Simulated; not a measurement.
# The substitutional impurity Fe_Si in SiC (P6_3mc) at charge −1, part 2 of 2

Wanted: the geometry of Fe_Si at charge −1 in SiC (P6_3mc), and the states that it brings. We take a cell of 108 host atoms with 1 Si taken out and 1 Fe put in.

Plane-wave PAW DFT, r2SCAN; relaxation and single points of a defect supercell at fixed charge in a uniform background.

So far: Set-up; Relaxation, r2SCAN.

### Step 2. Relaxation, r2SCAN (continued)

Level of this step: plane-wave PAW DFT, r2SCAN; relaxation of all atoms of a defect supercell at fixed charge in a uniform background; PAW set soft_1.

Step by step:

```
step  energy less that of the first step (eV)  largest force component (eV/Å)
   1                                   0.0000                          2.6047
   2                                  -2.9767                          1.2593
   3                                  -3.8075                          0.7620
   4                                  -3.8654                          0.1104
   5                                  -3.8688                          0.0483
   6                                  -3.8692                          0.0167
```

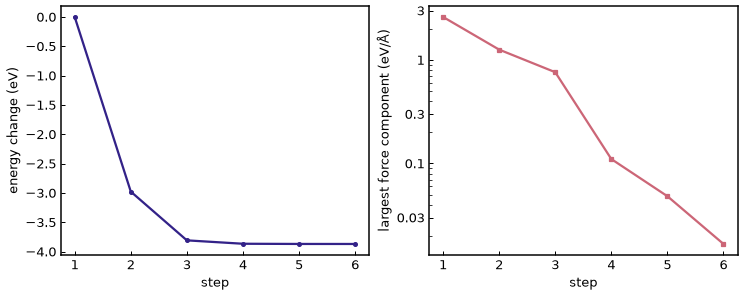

Energy and largest force along the relaxation.

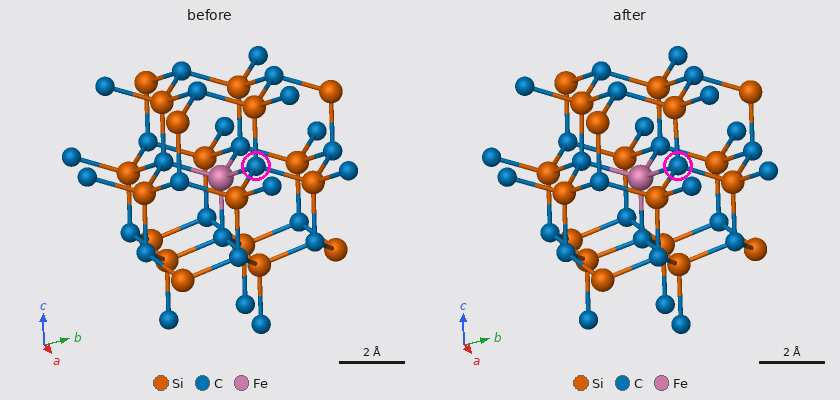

Before and after: the atoms that start within 5 Å of the centre. C107, which moves most, is ringed if it is among them.

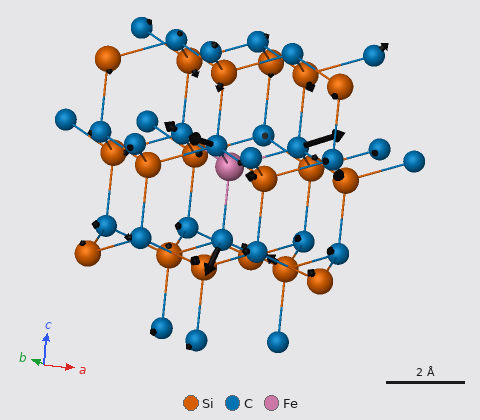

Displacements in the relaxation from the typed sites near the centre, exaggerated, the mean shift taken out; the longest in the cell stands for 0.09 Å.

The atoms that moved most (Å, from the sites as typed, ahead of the random displacement, the mean shift of all atoms taken out):

```csv
atom,dx,dy,dz,length
C107,0.056,0.066,0.026,0.090
C59,-0.029,-0.062,0.013,0.070
C104,-0.018,0.000,-0.053,0.056
C71,-0.024,0.011,0.009,0.028
Si29,-0.017,0.020,0.006,0.027
Fe101,0.023,-0.009,0.011,0.027
Si98,-0.022,0.000,0.013,0.026
Si89,-0.022,0.009,0.001,0.023
```

The largest force component ends at 0.0167 eV/Å, within the tolerance of 0.02 eV/Å. The energy fell by 3.87 eV, counted from the randomly displaced start.

Neighbours of Fe101 at the end:

```
atom  distance (Å)
 C71         1.933
 C59         1.938
C107         1.954
C104         1.958
Si29         3.039
Si89         3.042
Si51         3.056
Si99         3.059
Si98         3.062
Si63         3.073
 Si5         3.074
Si50         3.075
Si53         3.080
Si77         3.087
Si65         3.091
Si62         3.099
```

### Step 3. Single point

The relaxed structure is kept and the sampling changed to a 2×2×2 shifted mesh. This run also reports how far each state near the gap is spread, and the spin density at the nuclei.

The sampling is now a 2×2×2 shifted mesh.

File qm1_M1.point/input.yaml:

```yaml
crystal:
  checkpoint: "../qm1_M1.relax.run"
  host: checkpoint
total_charge: -1
basis:
  ecutwfc: 500
  xc_grid: 2
hamiltonian:
  xc: r2scan
  pseudopotentials: { kind: paw, paw: { folder: soft_1 } }
kpoints:
  mp_grid: { grid: [2, 2, 2], shift: [0.5, 0.5, 0.5] }
magnetization:
  spin_polarized: true
  initial_magnetization: 1
  spin_locking: { lock_magnetization: hard }
scf:
  occupations: { method: fermi_dirac, width: 0.01 }
  max_iter: 80
output:
  forces: true
  eigenvalues: true
  charged_corrections:
    epsilon: [7.09, 7.09, 7.35]
    static_epsilon: [10.43, 10.43, 10.95]
    defect_position: [0.666667, 0.666667, 0.499722]
  eigenstates: { localisation: true }
  populations: true
  efg: {}
checkpoint:
  read: "../qm1_M1.relax.run"
  write: "../qm1_M1.point.run"
  compress: false
  write_wavefunctions: false
  write_every: 100000
```

The run is started by

```bash
$ dft run input.yaml --threads 4 --pin off --max-ram 15073MiB --backend cpu --events-out ev --progress --plain --runs-dir out
```

Numbers of over 12 decimals in the logs are rounded to 6 here.

Output:

```text
[... repeated set-up lines and file paths are left out, and long positions are rounded to six places ...]
Warning: This run holds its total moment fixed (magnetization.spin_locking.lock_magnetization: hard) and mixes its density by anderson or broyden (scf.mixing.algorithm, typed or taken by auto). [...]
crystal.checkpoint: the structure is that of <dir>, a `relax` run, at its step 6: its result, under r2scan at a charge of -1 e; 108 atoms read, 0 with a starting moment; crystal.structure_sha256 for this input is
Engine: dft, aarch64-unknown-linux-gnu
Pseudopotentials: kind: paw
Pseudopotential: Si, paw, valence charge 4, recommended cutoff 500 eV (meta_gga), soft_1/Si.paw
Pseudopotential: C, paw, valence charge 4, recommended cutoff 500 eV (meta_gga), soft_1/C.paw
Pseudopotential: Fe, paw, valence charge 16, recommended cutoff 500 eV (meta_gga), soft_1/Fe.paw
Functional definition: r2SCAN
  parameter k0 = 0.174
  parameter k1 = 0.065
  parameter a1 = 4.9479
  exchange = r2scan_x(k0 = k0, k1 = k1, a1 = a1)
  correlation = r2scan_c
Crystal: 108 atoms, lattice volume = 1116.095 Å³
Basis set: ecut = 500 eV, 28399 PW (Γ), exchange–correlation on 144×144×240 points (8 copies of the dense FFT grid, shifted against one another)
Bands: 331, of which v1, the nominal top of the filled ones, is band 223 counted from 1 (222 counted from 0)
Symmetry: 1 space group operations
Space group: P1 (ITA 1), of the structure as read, at distance tolerance 1.0e-4 Å
Magnetic group: BNS 1.1 (UNI 1), of the structure as read, at distance tolerance 1.0e-4 Å
k-points: 4 of 8 (time reversal used)
Non-local potential: Si, projectors of the file, l = 0: 2, l = 1: 2, l = 2: 1
Non-local potential: C, projectors of the file, l = 0: 2, l = 1: 2, l = 2: 1
Non-local potential: Fe, projectors of the file, l = 0: 3, l = 1: 2, l = 2: 3, l = 3: 1
PAW form: soft (Blöchl's): semilocal exchange-correlation on the pseudo side does not see the compensation charge
PAW frozen core: Si, regenerated for the run's functional (the file was generated under x = pbe(κ = 0.804, μ = 0.219515), c = pbe(β = 0.066725))
PAW frozen core: C, regenerated for the run's functional (the file was generated under x = pbe(κ = 0.804, μ = 0.219515), c = pbe(β = 0.066725))
PAW frozen core: Fe, regenerated for the run's functional (the file was generated under x = pbe(κ = 0.804, μ = 0.219515), c = pbe(β = 0.066725))
PAW one-centre angular grid: Si, 302 points (default); XC on 160 Gauss nodes
PAW one-centre angular grid: C, 302 points (default); XC on 219 of its mesh's 2255 points in the sphere
PAW one-centre angular grid: Fe, 590 points (default); XC on 160 Gauss nodes
Initial density: read from a saved state, or passed on in memory by an earlier SCF of this step, an earlier step, the calling program or the single point that the run made first
[...]
SCF iter   6: F=—  HF=-51963.698192 eV  |F-HF|=—  |Δ(HF+E_count)|=   3.29e-3  Δρ=2.69e-4 (↑2.69e-4 ↓1.27e-4)  dr2=5.66e-4  dr2_τ=7.44e-6  dr2_m=8.53e-5  M=1.000 μB ∫|m|=1.700 μB  β_m=1.20  ethr=2.95e-7  ⟨swp⟩=2.2  Hψ=4547  notcnv=0  κ⁻¹=1.1e-3(r=5)
SCF iter   7: F=—  HF=-51963.699027 eV  |F-HF|=—  |Δ(HF+E_count)|=   8.35e-4  Δρ=2.62e-4 (↑2.62e-4 ↓1.31e-4)  dr2=5.53e-4  dr2_τ=7.21e-6  dr2_m=7.30e-5  M=1.000 μB ∫|m|=1.701 μB  β_m=1.20  ethr=1.27e-7  ⟨swp⟩=2.0  Hψ=4428  notcnv=0  κ⁻¹=8.1e-5(r=6)
SCF iter   8: F=—  HF=-51963.703349 eV  |F-HF|=—  |Δ(HF+E_count)|=   4.32e-3  Δρ=2.28e-4 (↑2.28e-4 ↓1.22e-4)  dr2=4.36e-4  dr2_τ=5.83e-6  dr2_m=5.04e-5  M=1.000 μB ∫|m|=1.704 μB  β_m=1.20  ethr=1.24e-7  ⟨swp⟩=3.0  Hψ=6960  notcnv=0  κ⁻¹=4.7e-5(r=7)
SCF iter   9: F=—  HF=-51963.708628 eV  |F-HF|=—  |Δ(HF+E_count)|=   5.28e-3  Δρ=1.84e-4 (↑1.84e-4 ↓1.04e-4)  dr2=2.95e-4  dr2_τ=4.17e-6  dr2_m=3.35e-5  M=1.000 μB ∫|m|=1.708 μB  β_m=1.20  ethr=9.79e-8  ⟨swp⟩=3.2  Hψ=7273  notcnv=0  κ⁻¹=4.1e-5(r=8)
[...]
SCF iter  58: F=—  HF=-51963.717104 eV  |F-HF|=—  |Δ(HF+E_count)|=   1.54e-6  Δρ=1.31e-6 (↑9.77e-7 ↓1.31e-6)  dr2=4.42e-9  dr2_τ=3.67e-10  dr2_m=1.04e-8  M=1.000 μB ∫|m|=1.654 μB  β_m=1.20  ethr=1.05e-12  ⟨swp⟩=6.0  Hψ=10031  notcnv=0  κ⁻¹=4.4e-3(r=8)
SCF iter  59: F=—  HF=-51963.717109 eV  |F-HF|=—  |Δ(HF+E_count)|=   5.19e-6  Δρ=1.27e-6 (↑9.25e-7 ↓1.27e-6)  dr2=4.11e-9  dr2_τ=3.44e-10  dr2_m=9.40e-9  M=1.000 μB ∫|m|=1.653 μB  β_m=1.20  ethr=1.00e-12  ⟨swp⟩=8.0  Hψ=11517  notcnv=0  κ⁻¹=4.2e-3(r=8)
SCF iter  60: F=—  HF=-51963.717117 eV  |F-HF|=—  |Δ(HF+E_count)|=   7.12e-6  Δρ=1.24e-6 (↑9.39e-7 ↓1.24e-6)  dr2=5.07e-9  dr2_τ=3.30e-10  dr2_m=8.84e-9  M=1.000 μB ∫|m|=1.653 μB  β_m=1.20  ethr=1.00e-12  ⟨swp⟩=8.0  Hψ=12104  notcnv=0  κ⁻¹=5.6e-3(r=8)
SCF iter  61: F=—  HF=-51963.717117 eV  |F-HF|=—  |Δ(HF+E_count)|=   8.37e-8  Δρ=1.24e-6 (↑9.23e-7 ↓1.24e-6)  dr2=4.54e-9  dr2_τ=3.27e-10  dr2_m=8.72e-9  M=1.000 μB ∫|m|=1.653 μB  β_m=1.20  ethr=1.00e-12  ⟨swp⟩=3.0  Hψ=6240  notcnv=0  κ⁻¹=1.4e-3(r=8)
SCF iter  62: F=—  HF=-51963.717120 eV  |F-HF|=—  |Δ(HF+E_count)|=   3.32e-6  Δρ=1.22e-6 (↑9.11e-7 ↓1.22e-6)  dr2=4.62e-9  dr2_τ=3.07e-10  dr2_m=8.65e-9  M=1.000 μB ∫|m|=1.652 μB  β_m=1.20  ethr=1.00e-12  ⟨swp⟩=8.0  Hψ=11142  notcnv=0  κ⁻¹=9.4e-4(r=8)
SCF iter  63: F=—  HF=-51963.717124 eV  |F-HF|=—  |Δ(HF+E_count)|=   3.50e-6  Δρ=1.33e-6 (↑1.04e-6 ↓1.33e-6)  dr2=1.40e-8  dr2_τ=3.60e-10  dr2_m=8.93e-9  M=1.000 μB ∫|m|=1.652 μB  β_m=1.20  ethr=1.00e-12  ⟨swp⟩=8.0  Hψ=11407  notcnv=0  κ⁻¹=3.0e-6(r=7)
SCF iter  64: F=—  HF=-51963.717123 eV  |F-HF|=—  |Δ(HF+E_count)|=   3.74e-8  Δρ=2.64e-6 (↑2.44e-6 ↓2.64e-6)  dr2=2.98e-7  dr2_τ=2.10e-9  dr2_m=6.71e-9  M=1.000 μB ∫|m|=1.652 μB  ethr=1.00e-12  ⟨swp⟩=1.0  Hψ=8083  notcnv=0
Mixer restart at iter 64: flushing history
iteration 64: the SCF's residuals had fallen too slowly under its mixing. It goes on by minimising its free energy, and can end on another state than longer mixing would; [...]
SCF iter  65: F=—  HF=-51963.717127 eV  |F-HF|=—  |Δ(HF+E_count)|=   3.67e-6  Δρ=2.71e-6 (↑2.68e-6 ↓2.71e-6)  dr2=6.12e-8  dr2_τ=2.79e-9  dr2_m=6.57e-8  M=1.000 μB ∫|m|=1.652 μB  ethr=1.00e-12  ⟨swp⟩=2.0  Hψ=16868  notcnv=0
SCF iter  66: F=—  HF=-51963.717747 eV  |F-HF|=—  |Δ(HF+E_count)|=   6.20e-4  Δρ=6.12e-5 (↑5.79e-5 ↓6.12e-5)  dr2=1.85e-4  dr2_τ=1.56e-6  dr2_m=6.81e-6  M=1.000 μB ∫|m|=1.654 μB  ethr=1.00e-12  ⟨swp⟩=10.0  Hψ=24126  notcnv=0
```

Elapsed: 63 min, on 4 threads of Arm Neoverse V2, shared host; peak memory 13 GiB.

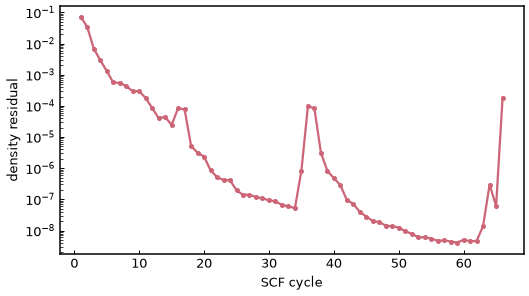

Residual by cycle in this run.

The run was cut off at its time limit.

After 66 cycles the residual stands at 1.9e-4.

### Step 4. Summary of results

```
charge                                                                 : −1
total moment                                                           : 1.00 μB, locked in the input
energy gained in the first finished relaxation of this state as set up : 3.87 eV, from the randomly displaced start
largest displacement from the ideal sites                              : 0.09 Å
neighbours of Fe101                                                    : C 1.93, C 1.94, C 1.95, C 1.96, Si 3.04, Si 3.04, Si 3.06, Si 3.06, Si 3.06, Si 3.07, Si 3.07, Si 3.07, Si 3.08, Si 3.09 Å
move of Fe101 off its site                                             : 0.03 Å
```

At charge −1 the cell relaxes by 3.87 eV from its start (a figure that depends in part on that start) in its first finished relaxation; after the last one (r2SCAN) atoms stand up to 0.09 Å from the ideal sites. The energy fell by 3.869 eV from the randomly displaced start; against the sites as typed, C107 ends farthest off, by 0.09 Å, once the mean shift is taken out. The character of the states at the filling edge was not obtained, because no run with that analysis finished for this charge. What this leaves open: one k-point off the zone centre stands for the whole zone; r2SCAN makes the gap too small and tends to spread out bound carriers.

[Logs are printed without paths, hosts, clocks, repeated set-up lines and the standing remarks that a program may print on its own settings, such as how far it seeks lower states.]

[Hosts, paths, dates, database ids (printed as entryN), source tags and the programs' standing remarks are cut or masked in the printed files.]

[A defect's name tells the site on which it was built; relaxed atoms can leave that site.]

[For some hosts the program warned that the k-mesh of the response run may be too coarse for force constants and the static dielectric constant; such warnings are not shown here.]
